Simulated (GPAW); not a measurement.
# Mg2Ge: what the settings do to the optical spectrum

Aim: to see which settings the spectrum of Mg2Ge depends on, and what each costs. The cell comes from an older database entry, whose edges can differ from later determinations, mostly by under a per cent.

Main program and level: GPAW 26.7.0; DFT, PBE, plane-wave PAW (GPAW data sets), scalar-relativistic, RPA, optical limit.

The database entry behind the starting cell differs from later determinations by our own check (0.1 to 0.3 % short, probably kX units), so it need not match the best structure at ambient conditions.

## Step 1: The structure

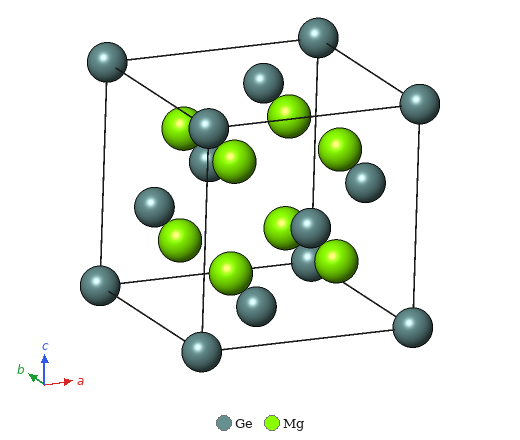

Start, viewed slightly off an axis; germanium teal, magnesium green. This picture shows the conventional cell, with its axes. Some periodic images of atoms are drawn too.

## Step 2: Ground state

First the ground state: is it a metal or has it a gap?

This step: DFT, PBE, plane-wave PAW (GPAW data sets), scalar-relativistic, ground state (GPAW 26.7.0).

gs.py reads:

```python
from ase import Atoms
from ase.dft.bandgap import bandgap
from gpaw import GPAW, PW, FermiDirac

atoms = Atoms(['Ge', 'Mg', 'Mg'],
              cell=[[0.000000000000, 3.189000000000, 3.189000000000],
                    [3.189000000000, 0.000000000000, 3.189000000000],
                    [3.189000000000, 3.189000000000, 0.000000000000]],
              scaled_positions=[[0.000000000000, 0.000000000000, 0.000000000000],
                                [0.750000000000, 0.750000000000, 0.750000000000],
                                [0.250000000000, 0.250000000000, 0.250000000000]],
              pbc=[True, True, True])
atoms.calc = GPAW(mode=PW(500), xc='PBE', kpts={'size': (6, 6, 6), 'gamma': True},
                  occupations=FermiDirac(0.05), maxiter=150, txt='gs.txt')
print('energy (eV)', atoms.get_potential_energy())
print('Fermi level (eV)', atoms.calc.get_fermi_level())
print('valence electrons', atoms.calc.get_number_of_electrons())
print('gap (eV)', bandgap(atoms.calc, output=None)[0])
print('direct gap (eV)', bandgap(atoms.calc, direct=True, output=None)[0])
atoms.calc.write('gs.gpw')
```

Launch:

```console
$ OMP_NUM_THREADS=1 python gs.py
```

Numbers of over 12 decimals in the logs are rounded to 6 here.

Output:

```text
__  _  _
 | _ |_)|_||  |
 |__||  | ||/\| - 26.7.0

Versions:
  Python: 3.12.14
  ASE:    3.29.0
  Numpy:  2.5.5
  Scipy:  1.18.1
  Libxc:  7.0.0

Input parameters:
  mode=PW(ecut=500.0),
  kpts=MonkhorstPack(size=(6, 6, 6), gamma=True),
  maxiter=150,
  occupations=Occupations(name='fermi-dirac', width=0.05, fixmagmom=False),
  xc=XC(name='PBE')

Diagonalizing LCAO Hamiltonian
Converting LCAO to pw mode

[...]
|         17 |        11.637 |     0.000 |
|         18 |        11.637 |     0.000 |

Gap: 0.126 eV
Transition (v -> c):
  (s=0, k=0, n=11, [0.00, 0.00, 0.00]) -> (s=0, k=12, n=12, [0.50, 0.50, 0.00])
Direct/indirect transitions are different
Direct gap: 1.080 eV
Transition at: (s=0, k=0, n=11, [0.00, 0.00, 0.00])

--- standard output ---
energy (eV) -8.521461
Fermi level (eV) 4.619851
valence electrons 24.0
gap (eV) 0.125709
direct gap (eV) 1.079950
[key lines of the parts left out:]
Converged in 8 steps
Free energy:      -8.522263
dipole moment: (-20.793752, -20.793752, -20.793752)  # |e|*Ang
```

It took 8.4 s on 1 thread of Arm Neoverse V2, shared host; peak memory 0.15 GiB.

Numbers from this step:

* energy: -8.521 eV
* Fermi energy: 4.620 eV
* electrons: 24

The gap, 0.13 eV, is so small that the occupations stay smeared, and the carriers that the smearing makes get a Drude term.

## Step 3: Bands for the response

At the fixed density, many empty bands are solved on the mesh of the response, since the spectrum sums over them.

This step: DFT, PBE, plane-wave PAW (GPAW data sets), scalar-relativistic, bands at fixed density (GPAW 26.7.0).

nscf.py reads:

```python
from ase.dft.bandgap import bandgap
from gpaw import GPAW, FermiDirac

calc = GPAW('gs.gpw').fixed_density(kpts={'size': (18, 18, 18), 'gamma': True}, nbands=50, convergence={'bands': 44},
                                    occupations=FermiDirac(0.05), txt='nscf.txt')
print('gap (eV)', bandgap(calc, output=None)[0])
print('direct gap (eV)', bandgap(calc, direct=True, output=None)[0])
print('top band over the Fermi level (eV)', min(calc.get_eigenvalues(kpt=k)[43] for k in range(len(calc.get_ibz_k_points()))) - calc.get_fermi_level())
calc.write('full.gpw', mode='all')
```

Launch:

```console
$ OMP_NUM_THREADS=1 python nscf.py
```

Output:

```text
Diagonalizing LCAO Hamiltonian
Converting LCAO to pw mode
convergence criteria:
- Maximum integral of absolute [eigenst]ate change: 4e-08 eV^2 / valence electron
maximum number of iterations: 150

SCF iterations
|iter     |      energy | eigst |  dens |
|iter:   1||             | +3.58 |       |
|iter:   2||             | +2.37 |       |
|iter:   3||             | +1.57 |       |
[...]
|iter:  12||             | -6.60 |       |
|iter:  13||             | -7.22 |       |
|iter:  14||             | -7.62c|       |
SCF steps: 14
  __  _  _
 | _ |_)|_||  |
 |__||  | ||/\| - 26.7.0

Versions:
  Python: 3.12.14
  ASE:    3.29.0
  Numpy:  2.5.5
  Scipy:  1.18.1
  Libxc:  7.0.0

Input parameters:
  mode=PW(ecut=500.0),
  convergence={'bands': 44},
  gpts=array([24, 24, 24]),
  kpts=MonkhorstPack(size=(18, 18, 18), gamma=True),
  maxiter=150,
  nbands=50,
  occupations=Occupations(name='fermi-dirac', width=0.05, fixmagmom=False),
  parallel={},
  xc=XC(name='PBE')

--- standard output ---
gap (eV) 0.125709
direct gap (eV) 1.079950
top band over the Fermi level (eV) 27.670324
```

Run time: 5.5 min. Hardware: 1 thread; peak memory 0.48 GiB.

## Step 4: Dielectric function, RPA

Local fields let the induced charge screen the field inside the cell, which as a rule lowers ε, most along directions where the density is uneven.

This step: DFT, PBE, plane-wave PAW (GPAW data sets), scalar-relativistic, RPA, optical limit (GPAW 26.7.0).

df.py reads:

```python
from gpaw.response.df import DielectricFunction

df = DielectricFunction('full.gpw', frequencies={'type': 'nonlinear', 'domega0': 0.03, 'omega2': 8},
                        ecut=80,
                        eta=0.2,
                        nbands=44,
                        rate=0.1,
                        txt='df.txt')
for direction in ['x']:
    df.get_dielectric_function(xc='RPA', direction=direction, filename=f'df_{direction}.csv')
```

Launch:

```console
$ OMP_NUM_THREADS=1 python df.py
```

Output:

```text
Using integrator: PointIntegrator
NonLinearFrequencyDescriptor(from 0.000 to 106.549 eV, 546 points)
Nonperiodic BCs:  [False False False]
Using integrator: PointIntegrator
NonLinearFrequencyDescriptor(from 0.000 to 106.549 eV, 546 points)
Nonperiodic BCs:  [False False False]
Using integrator: PointIntegrator

Calculating chi0 body with:
    Ground state adapter containing:
    Number of spins: 1
    Number of kpoints: 5832
    Number of irreducible kpoints: 195
    Number of completely occupied states: 9
    Number of partially occupied states: 14

[...]
Integral kind: spectral function wings

Calculating drude chi0 with:
    Number of frequency points:546
    Plasma frequency decay rate: 0.1 eV

    Ground state adapter containing:
    Number of spins: 1
    Number of kpoints: 5832
    Number of irreducible kpoints: 195
    Number of completely occupied states: 9
    Number of partially occupied states: 14

Symmetries of q_c:
    Direct symmetries (Uq -> q): 48
    Indirect symmetries (TUq -> q): 0
In total 48 allowed symmetries.

195 groups of equivalent kpoints. 96.656379% reduction.

Integral kind: intraband
Plasma frequency:
[[0.35+0.j 0.  +0.j 0.  -0.j]
 [0.  +0.j 0.35+0.j 0.  -0.j]
 [0.  -0.j 0.  -0.j 0.35+0.j]]
```

The job ended after 62 s (1 thread; peak memory 0.55 GiB).

Numbers from this step:

```
main peak of the optical conductivity above 1 eV, first axis : 2.891 eV
centre of weight of the strongest loss peak in the window    : 12.68 eV
```

Table of Im ε, E ∥ x by photon energy; read off at these points:

```tsv
photon energy (eV)	Im ε, E ∥ x
1.0	1.39
2.0	12.8
2.9	32.0
3.0	28.3
4.0	11.6
5.0	5.76
6.0	3.08
7.0	1.77
8.0	1.13
9.0	0.619
10.0	0.394
11.0	0.270
12.0	0.213
13.0	0.166
14.0	0.171
15.0	0.169
16.0	0.148
17.0	0.132
18.0	0.125
19.0	0.130
20.0	0.147
21.0	0.123
22.0	0.109
23.0	0.0887
24.0	0.0683
```

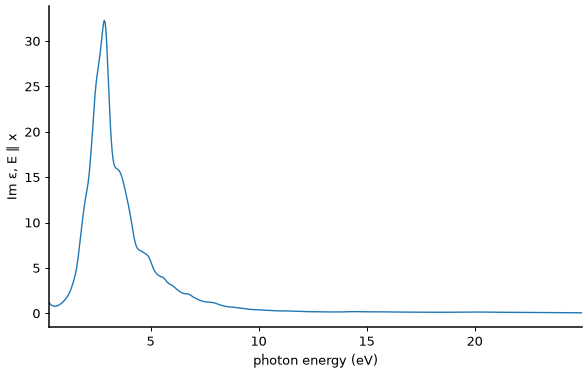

Im ε, E ∥ x against photon energy.

The Im ε, E ∥ x has its highest peak at 2.86 eV.

## Step 5: Local-field cutoff, 15 eV

Local fields come from the short-wavelength part of the response; the cutoff sets how many plane waves describe it.

df.py, as its differences from that of step 4:

```diff
@@ -3,3 +3,3 @@
 df = DielectricFunction('full.gpw', frequencies={'type': 'nonlinear', 'domega0': 0.03, 'omega2': 8},
-                        ecut=80,
+                        ecut=15,
                         eta=0.2,
```

Launch:

```console
$ OMP_NUM_THREADS=1 python df.py
```

Output:

```text
Using integrator: PointIntegrator
NonLinearFrequencyDescriptor(from 0.000 to 106.549 eV, 546 points)
Nonperiodic BCs:  [False False False]
Using integrator: PointIntegrator
NonLinearFrequencyDescriptor(from 0.000 to 106.549 eV, 546 points)
Nonperiodic BCs:  [False False False]
Using integrator: PointIntegrator

Calculating chi0 body with:
    Ground state adapter containing:
    Number of spins: 1
    Number of kpoints: 5832
    Number of irreducible kpoints: 195
    Number of completely occupied states: 9
    Number of partially occupied states: 14

[...]
Integral kind: spectral function wings

Calculating drude chi0 with:
    Number of frequency points:546
    Plasma frequency decay rate: 0.1 eV

    Ground state adapter containing:
    Number of spins: 1
    Number of kpoints: 5832
    Number of irreducible kpoints: 195
    Number of completely occupied states: 9
    Number of partially occupied states: 14

Symmetries of q_c:
    Direct symmetries (Uq -> q): 48
    Indirect symmetries (TUq -> q): 0
In total 48 allowed symmetries.

195 groups of equivalent kpoints. 96.656379% reduction.

Integral kind: intraband
Plasma frequency:
[[0.35+0.j 0.  +0.j 0.  -0.j]
 [0.  +0.j 0.35+0.j 0.  -0.j]
 [0.  -0.j 0.  -0.j 0.35+0.j]]
```

The job ended after 56 s (1 thread; peak memory 0.25 GiB).

Numbers from this step:

* main peak of the optical conductivity above 1 eV, first axis: 2.866 eV
* centre of weight of the strongest loss peak in the window: 12.64 eV

The local-field cutoff is low, so local fields may not be converged.

The Im ε has structure finer than the step of the table below, so its rows give means over 2 eV, whole bins alone (the curve runs from 0.305 to 25.0 eV). Peaks (eV: height): base run 2.9: 32.3; local-field cutoff, 15 eV 2.9: 32.8.

The runs together. Im ε against photon energy; means over each step:

```tsv
photon energy (eV)	base run	local-field cutoff, 15 eV
2	14.7	15.9
4	12.1	11.7
6	3.21	3.12
8	1.08	1.04
10	0.407	0.387
12	0.217	0.208
14	0.171	0.166
16	0.152	0.147
18	0.126	0.125
20	0.138	0.136
22	0.108	0.107
```

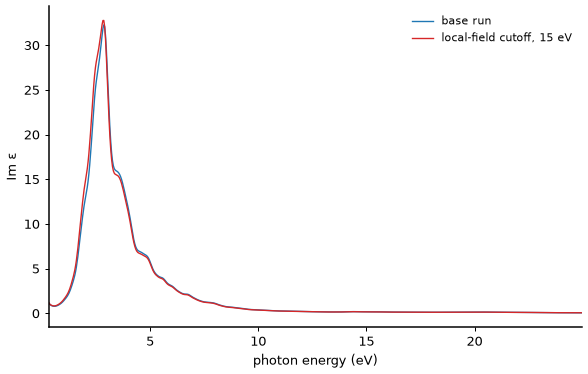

Im ε against photon energy.

The conductivity's main peak above 1 eV goes from 2.89 to 2.87 eV and the centre of weight of the strongest loss peak goes from 12.7 to 12.6 eV, at about the same cost with the bands' step included (this step alone took 56 s, against 62 s).

## Step 6: Broadening, 0.3 eV

Only the lines' width or shape changes, not the transitions.

df.py, as its differences from that of step 5:

```diff
@@ -3,4 +3,4 @@
 df = DielectricFunction('full.gpw', frequencies={'type': 'nonlinear', 'domega0': 0.03, 'omega2': 8},
-                        ecut=15,
-                        eta=0.2,
+                        ecut=80,
+                        eta=0.3,
                         nbands=44,
```

Launch:

```console
$ OMP_NUM_THREADS=1 python df.py
```

Output:

```text
Using integrator: PointIntegrator
NonLinearFrequencyDescriptor(from 0.000 to 106.549 eV, 546 points)
Nonperiodic BCs:  [False False False]
Using integrator: PointIntegrator
NonLinearFrequencyDescriptor(from 0.000 to 106.549 eV, 546 points)
Nonperiodic BCs:  [False False False]
Using integrator: PointIntegrator

Calculating chi0 body with:
    Ground state adapter containing:
    Number of spins: 1
    Number of kpoints: 5832
    Number of irreducible kpoints: 195
    Number of completely occupied states: 9
    Number of partially occupied states: 14

[...]
Integral kind: spectral function wings

Calculating drude chi0 with:
    Number of frequency points:546
    Plasma frequency decay rate: 0.1 eV

    Ground state adapter containing:
    Number of spins: 1
    Number of kpoints: 5832
    Number of irreducible kpoints: 195
    Number of completely occupied states: 9
    Number of partially occupied states: 14

Symmetries of q_c:
    Direct symmetries (Uq -> q): 48
    Indirect symmetries (TUq -> q): 0
In total 48 allowed symmetries.

195 groups of equivalent kpoints. 96.656379% reduction.

Integral kind: intraband
Plasma frequency:
[[0.35+0.j 0.  +0.j 0.  -0.j]
 [0.  +0.j 0.35+0.j 0.  -0.j]
 [0.  -0.j 0.  -0.j 0.35+0.j]]
```

It took 64 s on 1 thread; peak memory 0.55 GiB.

Numbers from this step:

```
main peak of the optical conductivity above 1 eV, first axis : 2.887 eV
centre of weight of the strongest loss peak in the window    : 12.68 eV
```

The Im ε has structure finer than the step of the table below, so its rows give means over 2 eV, whole bins alone (the curve runs from 0.305 to 25.0 eV). Peaks (eV: height): base run 2.9: 32.3; broadening, 0.3 eV 2.8: 27.0.

The runs together. Im ε against photon energy; means over each step:

```tsv
photon energy (eV)	base run	broadening, 0.3 eV
2	14.7	13.7
4	12.1	12.0
6	3.21	3.33
8	1.08	1.15
10	0.407	0.449
12	0.217	0.239
14	0.171	0.183
16	0.152	0.160
18	0.126	0.132
20	0.138	0.140
22	0.108	0.110
```

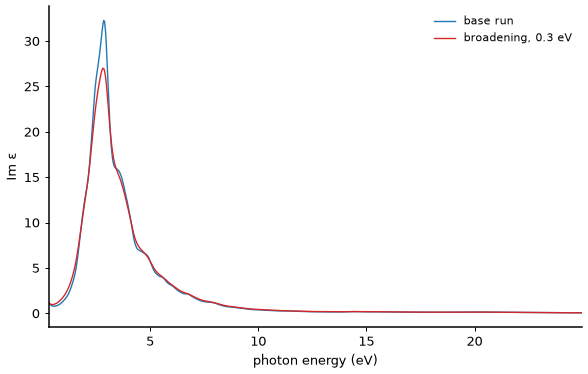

Im ε against photon energy.

The conductivity's main peak above 1 eV stays at 2.89 eV and the centre of weight of the strongest loss peak stays at 12.7 eV, at about the same cost with the bands' step included (this step alone took 64 s, against 62 s).

## Step 7: Cost and result

Times include the step that made the bands; memory is that of the last step alone.

Times are for 1 thread of Arm Neoverse V2, shared host. The runs compared:

```tsv
no.	run	main peak of the optical conductivity above 1 eV, first axis (eV)	centre of weight of the strongest loss peak in the window (eV)	time	memory (GiB)
1	dielectric function, RPA	2.891	12.68	6.5 min	0.55
2	local-field cutoff, 15 eV	2.866	12.64	6.4 min	0.25
3	broadening, 0.3 eV	2.887	12.68	6.5 min	0.55
```

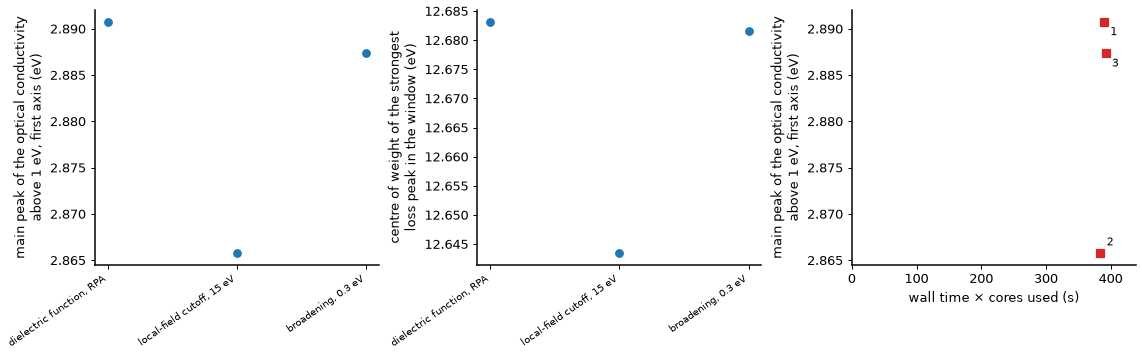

The series as plots; the last panel sets the first result against cost, with the runs numbered as in the table.

## Step 8: What came out

```json
{
 "main peak of the optical conductivity above 1 eV, first axis": "2.89 eV",
 "centre of weight of the strongest loss peak in the window, first axis": "12.7 eV"
}
```

**Reading.** The centre of weight of the loss peak changes by under 1 % in “local-field cutoff, 15 eV” and “broadening, 0.3 eV”. The carriers' damping of 0.1 eV is typed, not computed; it shapes the response at the lowest energies. The sum runs over mesh points, so small or evenly spaced maxima can still be ripples of the mesh. The gap is so small that the smearing puts carriers across it; at a true gap they would be absent, and excitons are missing too. GPAW's carrier term has the form −ωp²/(ω + i·rate)², which damps like twice the rate and fails at low energy, so the curves leave the lowest energies out.

[Machine, clock and banner lines and Python warnings are left out of the logs.]

[Logs are printed without paths, hosts, clocks, repeated set-up lines and the standing remarks that a program may print on its own settings, such as how far it seeks lower states.]

[Hosts, paths, dates, database ids (printed as entryN), source tags and the programs' standing remarks are cut or masked in the printed files.]
